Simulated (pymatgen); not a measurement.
# Replacing O by S in Sr₂IrO₄: what the powder lines tell

Sr₂IrO₄ (space group I4/mmm, No. 139); a = 3.916 Å and c = 12.640 Å (computed by DFT). Kinematic patterns for neutrons of 1.594 Å, with 40 % of the O atoms replaced at random by S. Each pattern is scaled to its strongest line.

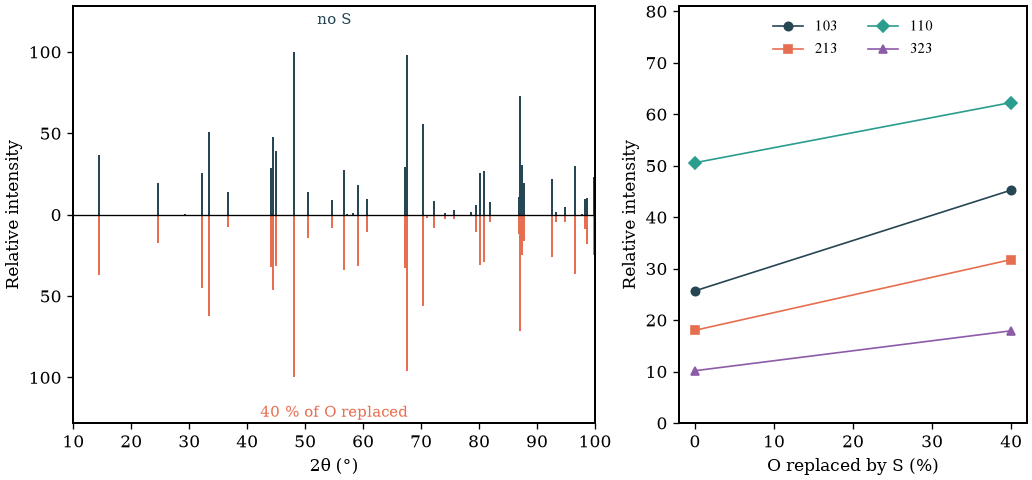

(103) at 32.26° changes most, from 26 % of the strongest line to 45 %. For neutrons O has a scattering length of 5.8 fm and S one of 2.8 fm, so the site's average goes to 4.6 fm. The cell was kept fixed, so the lines stay where they are; in a real solid solution the lattice constants would change too and shift them. Whether Sr₂IrO₄ takes this structure at room conditions isn't tested here.

Wall times of the underlying runs (pymatgen, neutron powder pattern, Sr2IrO4): 2 runs, 1.9 to 2 s each, on 1 thread of Arm Neoverse N1, shared host.
